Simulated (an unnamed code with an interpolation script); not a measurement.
# What G₀W₀ does to the density of states of CsPbF₃

CsPbF₃ in the trigonal space group R3c, a = 6.850 Å and c = 16.120 Å. LDA levels and G₀W₀ quasiparticle levels, both computed with an electronic-structure code and interpolated to a dense mesh through Wannier functions; each level is drawn as a Gaussian (σ = 0.22 eV), and only the bands next to the gap are shown, the empty ones as far up as the interpolation can be trusted.

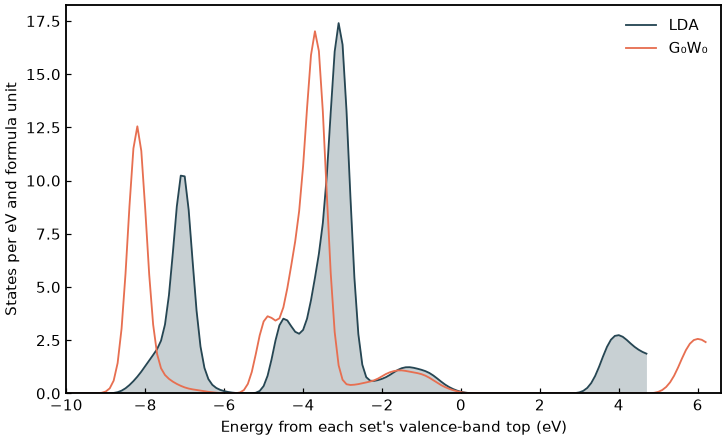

The quasiparticle correction widens the gap from 3.24 to 5.17 eV. Spin–orbit coupling is left out. It splits the 6p states of Pb by over 1 eV, which narrows such gaps, often by several tenths of an eV. Basis and mesh are finite, so the G₀W₀ gap isn't fully converged. It also depends on the LDA levels that it starts from.

Measured cost of this study's runs, whether or not they are used above (LDA, CsPbF3, 10 atoms, k-mesh 4×4×4, cutoff 420 eV), all on 1 × NVIDIA H100 80GB HBM3 (shared by up to 6 runs) with 2 threads of AMD EPYC 7R13 (Zen 3), shared host:

| run | empty bands | screening cutoff | frequencies | wall time |
| --- | --- | --- | --- | --- |
| SCF and Wannier overlaps | – | – | – | 59 s |
| G0W0 | 734 | 130 eV | contour deformation | 4.2 min |
